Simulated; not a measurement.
# GdPd: which moments are parallel?

GdPd, orthorhombic, space group Cmcm (No. 63). Collinear spins, PBEsol+U. Red arrows stand for moments up, blue ones for moments down; the arrows' direction in space is only a way to draw them. Other atoms are drawn small. Thin lines mark a cell that repeats in the calculation.

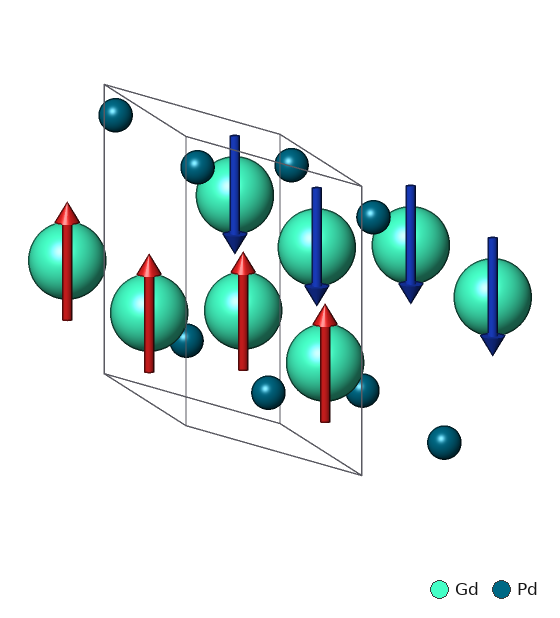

The Gd atoms carry 7.07 μB each, as the program attributes them to the atoms. Counted once each, as many moments point up as down, so the order is antiferromagnetic; the picture shows some atoms more than once. Seen from any one Gd atom, of the 4 Gd at 3.73 Å, 2 are parallel and 2 antiparallel; all four Gd at 3.75 Å are antiparallel; both Gd at 4.55 Å are parallel. Whether this order is the lowest in energy takes runs of other orders to tell.

The run (SCF, PBEsol+U, spin-polarised, GdPd, 4 atoms, k-mesh 12×12×10, cutoff 420 eV) took 89 s on 4 threads of Arm Neoverse V2, shared host.
